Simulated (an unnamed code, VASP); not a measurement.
## HgBr (Kuzminite): VASP beside the unnamed code

One calculation is typed for both programs; each brings its own data sets and cutoff. How far apart do they land?

Calculated with the unnamed code; plane waves, with VASP 6.6.1 beside it; zone-centre phonons at PBEsol and zone-centre phonons at r2SCAN.

The database entry behind the starting cell is an old determination (1926), so it need not match the best structure at ambient conditions.

In doubt: the program warns that the response may not be converged on this k-mesh, which bears on the force constants and all frequencies.

## (1) Set-up

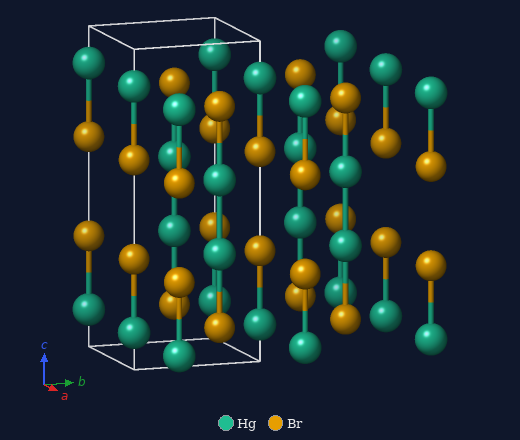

Start, viewed slightly off an axis; mercury teal, bromine orange. 2×2×1 cells are drawn. This picture shows the conventional cell, with its axes. Some periodic images of atoms are drawn too.

## (2) the unnamed code: zone-centre phonons, PBEsol

The unnamed code runs on its default PAW (the set named soft_2) files.

Second derivatives magnify differences that forces hide, and they need a tight electronic threshold.

input.yaml reads:

```yaml
crystal:
  lattice:
    - [-2.3012768394, 2.3012768394, 5.6105694391]
    - [2.3012768394, -2.3012768394, 5.6105694391]
    - [2.3012768394, 2.3012768394, -5.6105694391]
  atoms:
    - { symbol: Hg, position: [0.88443755, 0.88443755, 0.0] }
    - { symbol: Hg, position: [0.11556245, 0.11556245, 0.0] }
    - { symbol: Br, position: [0.6547355205, 0.6547355205, 0.0] }
    - { symbol: Br, position: [0.3452644795, 0.3452644795, 0.0] }
hamiltonian:
  xc: pbesol
  pseudopotentials: { kind: paw }
kpoints:
  mp_grid: { grid: [6, 6, 6] }
scf:
  occupations: { method: fixed }
phonons:
  method: dfpt
  qpoints: [[0, 0, 0]]
  dielectric: true
  rigid_motions: translations
```

Started as:

```bash
dft run input.yaml --threads 4 --pin off --max-ram 9216MiB --backend cpu --events-out ev --progress --plain --runs-dir out
```

Numbers of over 12 decimals in the logs are rounded to 6 here.

The log of the run:

```text
Engine: dft, aarch64-unknown-linux-gnu
Pseudopotentials: kind: paw
Pseudopotential: Hg, paw, valence charge 20, recommended cutoff 420 eV (normal), Hg.paw
Pseudopotential: Br, paw, valence charge 7, recommended cutoff 420 eV (normal), Br.paw
Functional definition: PBEsol
  exchange = pbesol_x
  correlation = pbesol_c
Crystal: 4 atoms, lattice volume = 118.851 Å³
Basis set: ecut = 420 eV, 2355 PW (Γ), exchange–correlation on 90×90×90 points (8 copies of the dense FFT grid, shifted against one another)
Bands: 33, of which v1, the nominal top of the filled ones, is band 27 counted from 1 (26 counted from 0)
Symmetry: 16 space group operations
k-points: 68 of 216 (irreducible under 2 space group operations, time reversal used)
Non-local potential: Hg, projectors of the file, l = 0: 3, l = 1: 2, l = 2: 2, l = 3: 1
Non-local potential: Br, projectors of the file, l = 0: 2, l = 1: 2, l = 2: 2
PAW form: soft (Blöchl's): semilocal exchange-correlation on the pseudo side does not see the compensation charge
PAW frozen core: Hg, regenerated for the run's functional, and the local potential with it (the file was generated under x = pbe(κ = 0.804, μ = 0.219515), c = pbe(β = 0.066725))
PAW frozen core: Br, regenerated for the run's functional, and the local potential with it (the file was generated under x = pbe(κ = 0.804, μ = 0.219515), c = pbe(β = 0.066725))
PAW one-centre angular grid: Hg, 590 points (default); XC on 64 Gauss nodes
PAW one-centre angular grid: Br, 110 points (default); XC on 64 Gauss nodes
Initial density: superposition of atomic densities (neutral atoms: chi_scale 0, normalization atom), corrected by the library's trained network
Initial wavefunctions: pseudopotential atomic-orbital guess
Functional: x = pbesol(κ = 0.804, μ = 0.123457), c = pbesol(β = 0.046)
SCF iter   1: F=—  HF=-32810.572173 eV  |F-HF|=—  |Δ(HF+E_count)|=         —  Δρ=2.43e-3  dr2=9.52e-3  ethr=1.77e-3  ⟨swp⟩=5.0  Hψ=8001  notcnv=0  defer=248
preconditioner: auto → Resta (q_TF=auto, 2.392 Å⁻¹)  ε∞=4.9  [insulator: Δε(μ)=1.762 eV  Ē_g=10.616 eV  n_scr=32 (ndim 8)  ℏωp=21.0 eV  f_vac=0.077  ε∞_Penn≈4.9]
SCF iter   2: F=—  HF=-32810.571614 eV  |F-HF|=—  |Δ(HF+E_count)|=   5.59e-4  Δρ=1.27e-3  dr2=2.71e-3  ethr=1.76e-5  ⟨swp⟩=3.1  Hψ=4985  notcnv=0  defer=270
SCF iter   3: F=—  HF=-32810.571140 eV  |F-HF|=—  |Δ(HF+E_count)|=   4.74e-4  Δρ=2.85e-4  dr2=1.10e-4  ethr=5.01e-6  ⟨swp⟩=2.0  Hψ=3567  notcnv=0  defer=270
SCF iter   4: F=—  HF=-32810.571168 eV  |F-HF|=—  |Δ(HF+E_count)|=   2.71e-5  Δρ=1.19e-4  dr2=2.31e-5  ethr=2.04e-7  ⟨swp⟩=2.2  Hψ=3162  notcnv=0  defer=233
SCF iter   5: F=—  HF=-32810.571193 eV  |F-HF|=—  |Δ(HF+E_count)|=   2.51e-5  Δρ=2.95e-5  dr2=1.71e-6  ethr=4.28e-8  ⟨swp⟩=2.1  Hψ=3210  notcnv=0  defer=197
SCF iter   6: F=—  HF=-32810.571119 eV  |F-HF|=—  |Δ(HF+E_count)|=   7.39e-5  Δρ=9.80e-6  dr2=1.41e-7  ethr=3.16e-9  ⟨swp⟩=2.0  Hψ=3422  notcnv=0  defer=122
SCF iter   7: F=—  HF=-32810.571119 eV  |F-HF|=—  |Δ(HF+E_count)|=   2.83e-7  Δρ=2.19e-6  dr2=5.09e-9  ethr=2.62e-10  ⟨swp⟩=2.0  Hψ=3338  notcnv=0  defer=122
SCF iter   8: F=—  HF=-32810.571119 eV  |F-HF|=—  |Δ(HF+E_count)|=   6.79e-9  Δρ=4.88e-7  dr2=4.21e-10  ethr=9.43e-12  ⟨swp⟩=2.4  Hψ=3831  notcnv=0  defer=122
SCF iter   9: F=-32810.571119 eV  HF=-32810.571119 eV  |F-HF|=6.55e-11  |Δ(HF+E_count)|=  3.57e-10  Δρ=1.21e-7  dr2=3.11e-11  ethr=1.00e-12  ⟨swp⟩=13.7  Hψ=16059  notcnv=0
SCF 1 converged in 9 iterations: F = -32810.571119 eV  dr2 = 3.11e-11
  greatest PAW one-centre occupation: 1.000 electrons in one spin orbital (limit 2), on the Hg atom at site 1 (counted from 0), in its partial waves of l = 0
NSCF: frozen V_eff on 3 k-points
DFPT response loops at Γ: preconditioner auto → Resta (q_TF=auto, 2.392 Å⁻¹)  ε∞=5.8 (no band partly filled); β = 1.00, the filter's whole step (`scf.mixing.beta` (0.50) is not read by the response loops at its default; to damp them type it under 1.00, their step now; it binds the ground state too); Broyden in place of MSR1
── the response to a field inside a basis, on 6×6×6 k-points: an SCF that follows is theirs, and a resumed run solves both again ──
Bands: 28, of which v1, the nominal top of the filled ones, is band 27 counted from 1 (26 counted from 0)
k-points: 28 of 216
Initial density: handed on by an earlier stage of this run
Initial wavefunctions: pseudopotential atomic-orbital guess (no wavefunctions were taken with the density)
Eigensolver: Dense (28 Hₖ)
SCF iter   1: F=—  HF=-32810.551359 eV  |F-HF|=—  |Δ(HF+E_count)|=         —  Δρ=1.67e-4  dr2=5.92e-6  ethr=1.00e-1
preconditioner: auto → Resta (q_TF=auto, 2.392 Å⁻¹)  ε∞=8.2  [insulator: Δε(μ)=1.883 eV  Ē_g=7.803 eV  n_scr=32 (ndim 8)  ℏωp=21.0 eV  f_vac=0.068  ε∞_Penn≈8.2]
SCF iter   2: F=—  HF=-32810.551364 eV  |F-HF|=—  |Δ(HF+E_count)|=   5.01e-6  Δρ=8.62e-5  dr2=1.61e-6  ethr=1.10e-8
SCF iter   3: F=-32810.551366 eV  HF=-32810.551366 eV  |F-HF|=5.25e-8  |Δ(HF+E_count)|=   2.41e-6  Δρ=9.84e-6  dr2=5.35e-8  ethr=2.99e-9
SCF 1 converged in 3 iterations: F = -32810.551366 eV  dr2 = 5.35e-8
DFPT response loops at Γ: preconditioner auto → Resta (q_TF=auto, 2.392 Å⁻¹)  ε∞=5.6 (no band partly filled); β = 1.00, the filter's whole step (`scf.mixing.beta` (0.50) is not read by the response loops at its default; to damp them type it under 1.00, their step now; it binds the ground state too); Broyden in place of MSR1
WARN: field response: ε∞ stands inside a basis, on 6×6×6 points; the force constants stand on the 6×6×6 k-mesh, whose period is 13.75 times the interband length at k = (0.3333, 0.3333, -0.3333), direct gap 2.501 eV, under 14: take them and everything formed from them as unconverged, and compare with a denser kpoints.mp_grid
SCF converged after 9 iterations
Free energy (F): -32810.571119 eV
Harris-Foulkes:  -32810.571119 eV  (|F-HF|=6.55e-11)
Internal energy: -32810.571119 eV  (E = F + TS)
E sigma→0 (E₀):  -32810.571119 eV
Fermi energy:    6.113625 eV
--- Per-component energies (eV) ---
  E_band       = -1061.062296
  E_kinetic    = 1472.575096
  E_local      = -7506.347953  (includes V_loc(G=0)·N_el)
  E_nonlocal   = 295.065932
  E_hartree    = 3158.910475
  E_xc         = -958.380163
  E_vxc        = -727.711669  (∫ρ·V_xc dr)
  E_paw        = -24008.159276  (= ΣΔE_a)
  E_vpaw       = -912.466383  (= ΣTr[D̂ρ^β])
  E_aug_tail   = 0.001810  (compensation charges beyond the density's cutoff)
  E_ewald      = -5265.078882
  E_core_change = 0.841843  (= ΣΔE_core)
  E_smearing   = -0.000000  (= −TS)
  E_closure    = -0.000000  (closes the sum)
  Σ components = -32810.571119   (vs F -32810.571119, Δ=0.00e0)
--- Band table (eV; the first three rows and the last of 68) ---
  k-point 0: bands = [... 23 lower, 4.3239, 4.3239, 4.7921, 4.7921, 9.0477, 11.9556, 11.9556, 12.8070, ... 2 higher]
  k-point 1: bands = [... 23 lower, 4.1618, 4.6929, 5.1401, 5.5901, 9.2303, 10.4084, 11.2786, 13.2065, ... 2 higher]
  k-point 2: bands = [... 23 lower, 3.8358, 4.4337, 4.8894, 5.4419, 9.2897, 10.8496, 11.1810, 12.4775, ... 2 higher]
  k-point 67: bands = [... 23 lower, 3.8249, 5.0695, 5.0695, 5.3475, 8.3984, 11.3122, 12.4889, 13.3406, ... 2 higher]
--- Phonons (Γ-DFPT): 4 representative perturbations + reference, on 68 of 216 k-points (Σ response iterations 12) ---
  k mesh reduced under 2 symmetry operations, with k and −k counted as one. Each operation leaves every solved perturbation unchanged. A smaller set is not considered because the run solves the response to a homogeneous field
  ASR residual: 5.749e-5 → 0.000e0 eV/Å²; symmetrization residual: 1.603e-5 eV/Å²
  ASR residual per site (eV/Å²): 5.75e-5 5.75e-5 1.47e-5 1.47e-5
  Γ frequencies (cm⁻¹): 0.00 0.00 0.00 32.65 32.65 41.90 41.90 87.07 87.07 120.87 151.15 202.29
  ε∞ (high-frequency dielectric tensor):
        5.140395     0.000000     0.000000
        0.000000     5.140395     0.000000
        0.000000     0.000000     9.574589
  ε⁰ (static dielectric tensor: ions relaxed, cell fixed):
       22.402211    -0.000000     0.000000
       -0.000000    22.402211     0.000000
        0.000000     0.000000    13.682299
  ε⁰ − ε∞ (ionic part):
       17.261816    -0.000000     0.000000
       -0.000000    17.261816     0.000000
        0.000000     0.000000     4.107709
  softest optical mode at Γ: 32.65 cm⁻¹; the repairs (sum rule, projections) moved no ω² at Γ by more than (0.86 cm⁻¹)²
  Born effective charges Z* (e; rows j = field, columns β = displacement):
    site 0:
         1.44598    0.00000    0.00000
         0.00000    1.44598    0.00000
         0.00000    0.00000    2.54485
    site 1:
         1.44598    0.00000   -0.00000
         0.00000    1.44598    0.00000
        -0.00000   -0.00000    2.54485
    site 2:
        -1.44598    0.00000    0.00000
         0.00000   -1.44598    0.00000
        -0.00000   -0.00000   -2.54485
    site 3:
        -1.44598   -0.00000   -0.00000
        -0.00000   -1.44598   -0.00000
         0.00000   -0.00000   -2.54485
  Z* charge neutrality: 5.259e-3 e pre-enforcement
  solved inside a basis spanned on kpoints, on 6×6×6 k-points, its susceptibility summed on 10×10×12: ε∞ is read to err by 3.4e-2, Z* by 2.3e-2 e (field_mesh: kpoints solves on kpoints); Z* is corrected for what the basis lacks
  optical modes at Γ without the LO–TO term, one row a degenerate level:
      ω (cm⁻¹)  modes    IR ((D/Å)²/amu)
         32.65      2             0.0000
         41.90      2             3.3767
         87.07      2             0.0000
[...]
optical modes at Γ + LO–TO along q̂ = [1.0000, 0.0000, 0.0000]:
      ω (cm⁻¹)  modes    IR ((D/Å)²/amu)
[...]
optical modes at Γ + LO–TO along q̂ = [0.0000, 1.0000, 0.0000]:
      ω (cm⁻¹)  modes    IR ((D/Å)²/amu)
[...]
151.15      1             5.2295
        202.29      1             0.0000
  optical modes at Γ + LO–TO along q̂ = [0.0000, 0.0000, 1.0000]:
      ω (cm⁻¹)  modes    IR ((D/Å)²/amu)
         32.65      2             0.0000
         41.90      2             3.3767
         87.07      2             0.0000
        120.87      1             0.0000
        180.69      1             5.2295
        202.29      1             0.0000
--- Phonons (arbitrary-q DFPT): 1 explicit q-point ---
  q = [0, 0, 0] (of the zone-centre solve; hermiticity 1.83e-6, symmetrization 9.14e-7): -0.00 -0.00 -0.00 32.65 32.65 41.90 41.90 87.07 87.07 120.87 151.15 202.29
  sum rule: each row above includes the acoustic sum rule's correction from the zone centre's row sums; it moved no ω² by more than (0.28 cm⁻¹)²
```

Run time: 1.9 min. Hardware: 4 threads of Arm Neoverse V1, shared host; peak memory 1.3 GiB; 7.2 min of CPU time.

Reading the cycles: dr2 is the Hartree energy of the density residual (eV), the measure of convergence; HF is the Harris–Foulkes estimate of the energy, which meets the free energy F at convergence.

[end of part 1 of 3]

[Lines on the potential files, build, host, timing and source positions are cut from VASP's logs without a mark.]

[Logs are printed without paths, hosts, clocks, repeated set-up lines and the standing remarks that a program may print on its own settings, such as how far it seeks lower states.]

[Hosts, paths, dates, database ids (printed as entryN), source tags and the programs' standing remarks are cut or masked in the printed files.]
